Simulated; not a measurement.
# Vibrational spectrum of crystalline RuB₂

RuB₂ in the orthorhombic space group Pmmn, a = 2.852 Å, b = 4.625 Å and c = 4.023 Å. The phonons were computed with PBEsol from force constants that density-functional perturbation theory gave on 4 × 4 × 4 wavevectors (a plane-wave cutoff of 420 eV and 12 × 8 × 12 k-points), at the computed lattice constants.

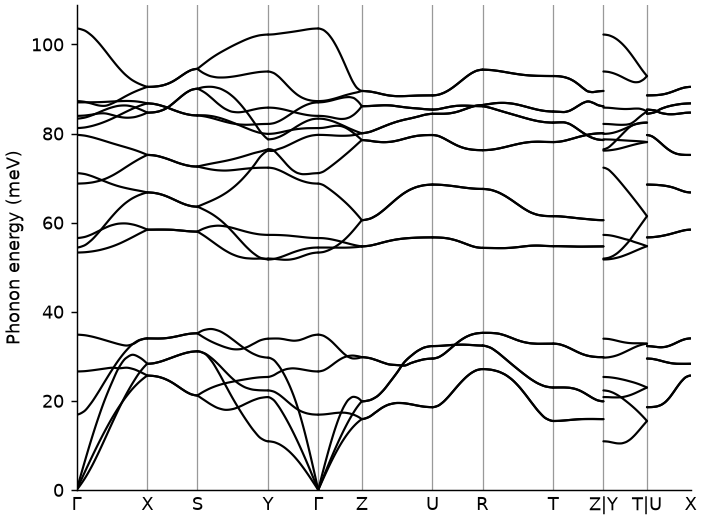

18 branches are drawn, three for each of the six atoms of the primitive cell. The top of the dispersion is 103.6 meV, reached at Γ. A gap from 36.1 to 51.7 meV parts the lower 6 branches from the upper 12 on these lines.

Measured cost: 23 s on 1 × NVIDIA GB200 with 16 threads of Arm Neoverse V2, shared host (DFPT phonons, PBEsol, B2Ru, 6 atoms, k-mesh 12×8×12, cutoff 420 eV, q-mesh 4×4×4).
